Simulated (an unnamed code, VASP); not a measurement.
# VSe2 in two plane-wave programs

Wanted: the spread between two codes on one cell, functional and k mesh.

Program: the unnamed code. Level of theory: plane waves, with VASP 6.6.1 beside it; single point at LDA, DFT+U. Results are calculated unless marked as measured.

The database entry behind the starting cell differs from later determinations by our own check (c about 0.5 % long), so it need not match the best structure at ambient conditions.

**1. Starting point**

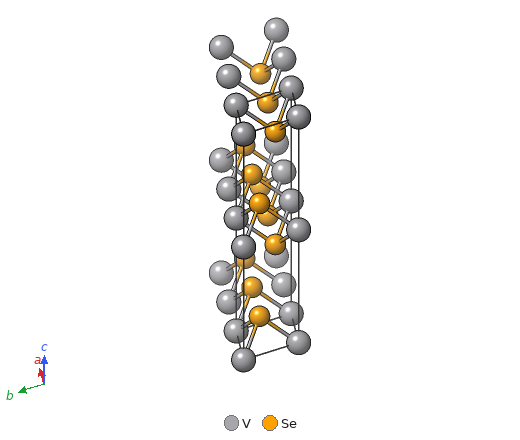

Start, viewed from a free direction; vanadium grey, selenium orange. 3×1×1 cells are drawn. Bonds to atoms that aren't drawn are left out. Some periodic images of atoms are drawn too.

Coordinates:

```cif
data_structure
_symmetry_space_group_name_H-M 'P-3m1'
_symmetry_Int_Tables_number 164
_cell_length_a 3.3550
_cell_length_b 3.3550
_cell_length_c 6.1340
_cell_angle_alpha 90.000
_cell_angle_beta 90.000
_cell_angle_gamma 120.000
_cell_volume 59.79
loop_
_atom_site_label
_atom_site_type_symbol
_atom_site_symmetry_multiplicity
_atom_site_Wyckoff_symbol
_atom_site_fract_x
_atom_site_fract_y
_atom_site_fract_z
_atom_site_occupancy
V1 V 1 a 0.00000 0.00000 0.00000 1
Se1 Se 2 d 0.33333 0.66667 0.25000 1
```

**2. The unnamed code: single point, LDA, DFT+U**

The unnamed code runs on its default PAW (the set named soft_2) files.

A single point gives forces, pressure and levels at one fixed geometry, so differences don't come from the geometry; what else differs is listed under the comparison.

Contents of input.yaml:

```yaml
crystal:
  lattice:
    - [3.355, 0.0, 0.0]
    - [-1.6775, 2.9055152297, 0.0]
    - [0.0, 0.0, 12.268]
  atoms:
    - { symbol: V, position: [0.0, 0.0, 0.0], spin: 2.0 }
    - { symbol: V, position: [0.0, 0.0, 0.5], spin: -2.0 }
    - { symbol: Se, position: [0.3333333333, 0.6666666667, 0.125] }
    - { symbol: Se, position: [0.3333333333, 0.6666666667, 0.625] }
    - { symbol: Se, position: [0.6666666667, 0.3333333333, 0.375] }
    - { symbol: Se, position: [0.6666666667, 0.3333333333, 0.875] }
hamiltonian:
  xc: lda
  pseudopotentials: { kind: paw }
  hubbard: { sites: [{ species: V, l: d, u_eff: 4.0 }] }
magnetization:
  spin_polarized: true
kpoints:
  mp_grid: { grid: [8, 8, 2] }
scf:
  occupations: { method: fermi_dirac, width: 0.05 }
  n_extra_bands: 9
output:
  forces: true
  stress: true
  eigenvalues: true
  write_density: true
  write_potential: true
  elf: true
  volumetric_format: npy
```

Command:

```sh
> dft run input.yaml --threads 4 --pin off --max-ram 9216MiB --backend cpu --events-out ev --progress --plain --runs-dir out
```

Numbers of over 12 decimals in the logs are rounded to 6 here.

Output:

```text
V: projections on atomic orbitals take those of the free atom [Ne] 3s2 3p6 3d3 4s2, of charge +0.00 (hamiltonian.pseudopotentials.projection_atoms); the dataset's partial waves leave at most 5.8e-7 of an orbital's norm unspanned inside its sphere
Se: projections on atomic orbitals take those of the free atom [Ar] 3d10 4s2 4p4, of charge +0.00 (hamiltonian.pseudopotentials.projection_atoms); the dataset's partial waves leave at most 2.3e-6 of an orbital's norm unspanned inside its sphere
scf.n_extra_bands = 9 over 45 filled bands (N_el = 90.0): the run solves 54 bands
Engine: dft, aarch64-unknown-linux-gnu
Pseudopotentials: kind: paw
Pseudopotential: V, paw, valence charge 13, recommended cutoff 420 eV (normal), V.paw
Pseudopotential: Se, paw, valence charge 16, recommended cutoff 420 eV (normal), Se.paw
Functional definition: SPW92
  exchange = slater_x
  correlation = pw_c
Crystal: 6 atoms, lattice volume = 119.589 Å³
Basis set: ecut = 420 eV, 2381 PW (Γ)
Bands: 54, of which v1, the nominal top of the filled ones, is band 45 counted from 1 (44 counted from 0)
Symmetry: 12 space group operations
Space group: P-3m1 (ITA 164), of the structure as read, at distance tolerance 4.9e-5 Å
Magnetic group: BNS 164.90 (UNI 1320), of the structure as read, at distance tolerance 4.9e-5 Å
k-points: 20 of 128
Non-local potential: V, projectors of the file, l = 0: 3, l = 1: 2, l = 2: 3, l = 3: 1
Non-local potential: Se, projectors of the file, l = 0: 2, l = 1: 2, l = 2: 3, l = 3: 1
PAW form: soft (Blöchl's): semilocal exchange-correlation on the pseudo side does not see the compensation charge
PAW frozen core: V, regenerated for the run's functional, and the local potential with it (the file was generated under x = pbe(κ = 0.804, μ = 0.219515), c = pbe(β = 0.066725))
PAW frozen core: Se, regenerated for the run's functional, and the local potential with it (the file was generated under x = pbe(κ = 0.804, μ = 0.219515), c = pbe(β = 0.066725))
PAW one-centre angular grid: V, 590 points (default); XC on 64 Gauss nodes
PAW one-centre angular grid: Se, 590 points (default); XC on 64 Gauss nodes
Initial density: superposition of atomic densities (chi_scale 0.1, normalization cell, long waves kept (reshape's long-wave potential 0.07 eV rms))
Starting moments: Σ|m| = 4 μB on 2 of 6 sites
Starting magnetic order: antiferromagnet; a translation exchanges its spin sublattices: spin-degenerate at every k-point
Initial wavefunctions: pseudopotential atomic-orbital guess
Functional: x = slater, c = lda
SCF iter   1: F=—  HF=-27254.223324 eV  |F-HF|=—  |Δ(HF+E_count)|=         —  Δρ=7.12e-2 (↑7.12e-2 ↓7.12e-2)  dr2=5.42e1  dr2_m=8.11e-1  M=0.000 μB ∫|m|=6.164 μB  β_m=1.00  ethr=3.10e-3  ⟨swp⟩=5.8  Hψ=3657  notcnv=0  defer=3
preconditioner: auto → Kerker (q_TF=auto, 2.602 Å⁻¹)  [metal: Δε(μ)=0.050 eV  Ē_g=6.950 eV  σ=0.050 eV  W_gap=0.24  n_scr=40 (ndim 8)  ℏωp=19.8 eV  f_vac=0.018  D(μ)=5.44/eV (n_scr^D=52)]
spin=Collinear: Kerker preconditioning applied to the charge; magnetization (m = ρ↑ − ρ↓) channel mixes plain (no charge-response kernel on spin).
SCF iter   2: F=—  HF=-27251.245614 eV  |F-HF|=—  |Δ(HF+E_count)|=    2.98e0  Δρ=3.08e-2 (↑3.08e-2 ↓3.08e-2)  dr2=5.59e0  dr2_m=5.00e-1  M=0.000 μB ∫|m|=5.383 μB  β_m=0.30  ethr=3.10e-3  ⟨swp⟩=3.0  Hψ=1990  notcnv=0  defer=36
SCF iter   3: F=—  HF=-27250.764042 eV  |F-HF|=—  |Δ(HF+E_count)|=   4.82e-1  Δρ=1.94e-2 (↑1.94e-2 ↓1.94e-2)  dr2=4.60e0  dr2_m=1.65e-1  M=0.000 μB ∫|m|=5.537 μB  β_m=0.30  ethr=3.10e-3  ⟨swp⟩=2.0  Hψ=1351  notcnv=0  defer=36
SCF iter   4: F=—  HF=-27249.880356 eV  |F-HF|=—  |Δ(HF+E_count)|=   8.84e-1  Δρ=1.44e-2 (↑1.44e-2 ↓1.44e-2)  dr2=3.87e-1  dr2_m=1.70e-1  M=0.000 μB ∫|m|=5.230 μB  β_m=0.30  ethr=3.10e-3  ⟨swp⟩=3.0  Hψ=1755  notcnv=0  defer=37
SCF iter   5: F=—  HF=-27249.867460 eV  |F-HF|=—  |Δ(HF+E_count)|=   1.29e-2  Δρ=9.38e-3 (↑9.38e-3 ↓9.38e-3)  dr2=1.64e-1  dr2_m=7.46e-2  M=0.000 μB ∫|m|=5.252 μB  β_m=1.00  ethr=4.30e-4  ⟨swp⟩=2.2  Hψ=1380  notcnv=0  defer=34
SCF iter   6: F=—  HF=-27249.864071 eV  |F-HF|=—  |Δ(HF+E_count)|=   3.39e-3  Δρ=4.27e-3 (↑4.27e-3 ↓4.27e-3)  dr2=1.21e-1  dr2_m=2.66e-3  M=0.000 μB ∫|m|=5.352 μB  β_m=1.00  ethr=1.82e-4  ⟨swp⟩=2.8  Hψ=1678  notcnv=0  defer=34
SCF iter   7: F=—  HF=-27249.870734 eV  |F-HF|=—  |Δ(HF+E_count)|=   6.66e-3  Δρ=2.24e-3 (↑2.24e-3 ↓2.24e-3)  dr2=1.86e-2  dr2_m=1.32e-3  M=0.000 μB ∫|m|=5.275 μB  β_m=0.30  ethr=1.35e-4  ⟨swp⟩=2.2  Hψ=1168  notcnv=0  defer=34
SCF iter   8: F=—  HF=-27249.879560 eV  |F-HF|=—  |Δ(HF+E_count)|=   8.83e-3  Δρ=2.40e-3 (↑2.40e-3 ↓2.40e-3)  dr2=7.08e-3  dr2_m=4.68e-3  M=0.000 μB ∫|m|=5.188 μB  β_m=0.30  ethr=2.07e-5  ⟨swp⟩=2.1  Hψ=2106  notcnv=0  defer=34
SCF iter   9: F=—  HF=-27249.893967 eV  |F-HF|=—  |Δ(HF+E_count)|=   1.44e-2  Δρ=2.19e-3 (↑2.19e-3 ↓2.19e-3)  dr2=1.73e-3  dr2_m=3.93e-3  M=0.000 μB ∫|m|=5.175 μB  β_m=0.30  ethr=7.86e-6  ⟨swp⟩=2.0  Hψ=1646  notcnv=0  defer=34
SCF iter  10: F=—  HF=-27249.912327 eV  |F-HF|=—  |Δ(HF+E_count)|=   1.84e-2  Δρ=3.00e-3 (↑3.00e-3 ↓3.00e-3)  dr2=4.56e-3  dr2_m=6.34e-3  M=0.000 μB ∫|m|=5.136 μB  β_m=0.30  ethr=1.92e-6  ⟨swp⟩=2.0  Hψ=1462  notcnv=0  defer=34
[...]
spin-set hold released at iteration 14 (site moments contracting): the magnetisation degrees of freedom join the quasi-Newton model from the next iteration; the mixer history was flushed
[...]
SCF iter  20: F=—  HF=-27250.255444 eV  |F-HF|=—  |Δ(HF+E_count)|=   5.05e-4  Δρ=1.78e-4 (↑1.78e-4 ↓1.78e-4)  dr2=4.53e-5  dr2_m=1.07e-5  M=0.000 μB ∫|m|=4.863 μB  β_m=0.87  ethr=1.72e-7  ⟨swp⟩=2.0  Hψ=1881  notcnv=0  defer=40
SCF iter  21: F=—  HF=-27250.255522 eV  |F-HF|=—  |Δ(HF+E_count)|=   7.83e-5  Δρ=3.75e-5 (↑3.75e-5 ↓3.75e-5)  dr2=9.53e-6  dr2_m=5.07e-7  M=0.000 μB ∫|m|=4.864 μB  β_m=0.77  ethr=5.04e-8  ⟨swp⟩=2.0  Hψ=1952  notcnv=0  defer=40
SCF iter  22: F=—  HF=-27250.255521 eV  |F-HF|=—  |Δ(HF+E_count)|=   1.40e-6  Δρ=1.93e-5 (↑1.93e-5 ↓1.93e-5)  dr2=2.17e-6  dr2_m=1.31e-7  M=0.000 μB ∫|m|=4.864 μB  β_m=0.89  ethr=1.06e-8  ⟨swp⟩=3.0  Hψ=2079  notcnv=0  defer=40
SCF iter  23: F=—  HF=-27250.255521 eV  |F-HF|=—  |Δ(HF+E_count)|=   1.60e-7  Δρ=7.17e-6 (↑7.17e-6 ↓7.17e-6)  dr2=3.34e-7  dr2_m=1.91e-8  M=0.000 μB ∫|m|=4.864 μB  β_m=0.88  ethr=2.41e-9  ⟨swp⟩=2.0  Hψ=1236  notcnv=0  defer=40
SCF iter  24: F=-27250.255521 eV  HF=-27250.255521 eV  |F-HF|=1.99e-9  |Δ(HF+E_count)|=   3.76e-8  Δρ=1.35e-6 (↑1.35e-6 ↓1.35e-6)  dr2=7.20e-9  dr2_m=3.70e-10  M=0.000 μB ∫|m|=4.864 μB  ethr=1.11e-10  ⟨swp⟩=11.1  Hψ=7353  notcnv=0
SCF 1 converged in 24 iterations: F = -27250.255521 eV  dr2 = 7.20e-9
  greatest PAW one-centre occupation: 1.000 electrons in one spin orbital (limit 2), on the Se atom at site 5 (counted from 0), in its partial waves of l = 2
Symmetry: 4 space group operations
k-points: 42 of 128
Initial density: read from a saved state, or passed on in memory by an earlier SCF of this step, an earlier step, the calling program or the single point that the run made first
Starting moments: Σ|m| = 4 μB on 2 of 6 sites; this step starts from the density that it was given
Initial wavefunctions: those read from a saved state, or passed on in memory by an earlier step or the calling program
the translation (0, 0, 0.5) carries every atom to within crystal.symmetry.tolerance of an atom of its element with the starting moment reversed, but both spin channels are solved: the run starts from a saved state that isn't shown to keep it, or this solve from the single point that its walk made first
iter 1 solved again at ethr=8.01e-12 eV; its pass at ethr=1.11e-6 eV (dr2=7.20e-9 eV) is discarded
SCF iter   1: F=—  HF=-27250.255521 eV  |F-HF|=—  |Δ(HF+E_count)|=         —  Δρ=1.35e-6 (↑1.35e-6 ↓1.35e-6)  dr2=7.20e-9  dr2_m=3.70e-10  M=-0.000 μB ∫|m|=4.864 μB  ethr=8.01e-12  ⟨swp⟩=1.0  Hψ=18474  notcnv=0
preconditioner: auto → Resta (q_TF=auto, 2.602 Å⁻¹)  ε∞=7.4  [insulator: Δε(μ)=0.124 eV  Ē_g=7.810 eV  σ=0.050 eV  W_gap=0.54  n_scr=40 (ndim 8)  ℏωp=19.8 eV  f_vac=0.033  D(μ)=2.94/eV (n_scr^D=8)  ε∞_Penn≈7.4]
spin=Collinear: Resta preconditioning applied to the charge; magnetization (m = ρ↑ − ρ↓) channel mixes plain (no charge-response kernel on spin).
SCF iter   2: F=—  HF=-27250.308700 eV  |F-HF|=—  |Δ(HF+E_count)|=   5.32e-2  Δρ=9.97e-3 (↑9.97e-3 ↓9.19e-3)  dr2=1.76e0  dr2_m=3.56e-2  M=-0.365 μB ∫|m|=4.783 μB  ethr=1.11e-6  ⟨swp⟩=1.9  Hψ=18626  notcnv=0
preconditioner: auto → Kerker (q_TF=auto, 2.602 Å⁻¹)  [metal: Δε(μ)=0.004 eV  Ē_g=7.810 eV  σ=0.050 eV  W_gap=0.02  n_scr=40 (ndim 8)  ℏωp=19.8 eV  f_vac=0.033  D(μ)=3.01/eV (n_scr^D=8)]
spin=Collinear: Kerker preconditioning applied to the charge; magnetization (m = ρ↑ − ρ↓) channel mixes plain (no charge-response kernel on spin).
SCF iter   3: F=—  HF=-27250.261691 eV  |F-HF|=—  |Δ(HF+E_count)|=   4.70e-2  Δρ=2.93e-3 (↑2.89e-3 ↓2.93e-3)  dr2=1.72e-1  dr2_m=3.40e-3  M=-0.121 μB ∫|m|=4.854 μB  ethr=1.11e-6  ⟨swp⟩=1.0  Hψ=13626  notcnv=0
SCF iter   4: F=—  HF=-27250.255599 eV  |F-HF|=—  |Δ(HF+E_count)|=   6.09e-3  Δρ=3.68e-4 (↑3.45e-4 ↓3.68e-4)  dr2=2.47e-3  dr2_m=5.44e-5  M=-0.014 μB ∫|m|=4.864 μB  ethr=1.11e-6  ⟨swp⟩=1.0  Hψ=10095  notcnv=0
SCF converged after 24 iterations
Magnetization: 0.0000 μB (45.0000 up, 45.0000 down)
Absolute magnetization: 4.8139 μB (∫|ρ↑−ρ↓|, with the PAW one-centre terms)
Spin contamination: 1.9535 ħ² per cell (⟨S²⟩ above its minimum at these occupations)
Per-site moments (μB) at R_I (Å): [(1.652941, 1.019103), (-1.652941, 1.019103), (-0.180556, 1.019103), (0.180556, 1.019103), (0.180556, 1.019103), (-0.180556, 1.019103)]
Free energy (F): -27250.255521 eV
Harris-Foulkes:  -27250.255521 eV  (|F-HF|=1.99e-9)
Internal energy: -27250.230906 eV  (E = F + TS)
E sigma→0 (E₀):  -27250.243213 eV
Entropy (-TS):   -0.024615 eV (-4.103 meV/atom)
Fermi energy:    10.077839 eV
--- Per-component energies (eV) ---
  E_band       = -1854.049941
  E_kinetic    = 1152.617960
  E_local      = -12166.289352  (includes V_loc(G=0)·N_el)
  E_nonlocal   = -2434.525387
  E_hartree    = 5933.816309
  E_xc         = -674.882158
  E_vxc        = -726.069573  (∫ρ·V_xc dr)
  E_hubbard    = 6.107106  (on-site DFT+U / exact-exchange correction)
  E_vhub       = -2.895568  (the Hubbard potential's part of the band-sum identity)
  E_paw        = -9432.545995  (= ΣΔE_a)
  E_vpaw       = 455.481951  (= ΣTr[D̂ρ^β])
  E_aug_tail   = -0.001781  (compensation charges beyond the density's cutoff)
  E_ewald      = -9644.089356
  E_core_change = 9.561749  (= ΣΔE_core)
  E_smearing   = -0.024615  (= −TS)
  E_closure    = -0.000000  (closes the sum)
  Σ components = -27250.255521   (vs F -27250.255521, Δ=0.00e0)
--- Forces (eV/Å), atoms counted from 1 ---
  atom   1  V      0.00000000    -0.00000000     0.00000000
  atom   2  V      0.00000000    -0.00000000     0.00000000
  atom   3  Se     0.00000000     0.00000000     0.47818766
  atom   4  Se     0.00000000     0.00000000     0.47818766
  atom   5  Se     0.00000000    -0.00000000    -0.47818766
  atom   6  Se    -0.00000000    -0.00000000    -0.47818766
  max |Σ_I F_I| component: 5.55e-17 eV/Å
--- Stress (GPa, compression-positive) ---
        4.348958      -0.000000       0.000000
        0.000000       4.348958       0.000000
        0.000000       0.000000       2.154658
  P = ⅓ Tr σ = 3.6175 GPa (36.175 kbar)
--- Band table (eV; the first three rows and the last of 40) ---
  k-point 0 ↑: bands = [... 41 lower, 10.2407, 11.1152, 11.1428, 11.1428, 11.3852, 11.3852, 12.4543, 12.8165, ... 5 higher]
  k-point 1 ↑: bands = [... 41 lower, 9.0140, 11.1708, 11.1708, 11.3530, 11.3530, 11.3612, 12.5057, 12.8186, ... 5 higher]
  k-point 2 ↑: bands = [... 41 lower, 9.7281, 10.1653, 10.3104, 10.6510, 11.2931, 11.4760, 12.5277, 13.0328, ... 5 higher]
  k-point 19 ↓: bands = [... 41 lower, 7.8551, 8.0737, 8.1787, 9.8581, 9.8930, 11.6737, 12.4214, 12.9494, ... 5 higher]
Occupation matrices written to <dir>
```

The job ended after 59 s (4 threads of Arm Neoverse N1, shared host; peak memory 1.7 GiB).

The run ends at a pressure of 3.62 GPa, with forces up to 0.48 eV/Å.

[end of part 1 of 2]

[Lines on the potential files, build, host, timing and source positions are cut from VASP's logs without a mark.]

[Logs are printed without paths, hosts, clocks, repeated set-up lines and the standing remarks that a program may print on its own settings, such as how far it seeks lower states.]

[Hosts, paths, dates, database ids (printed as entryN), source tags and the programs' standing remarks are cut or masked in the printed files.]
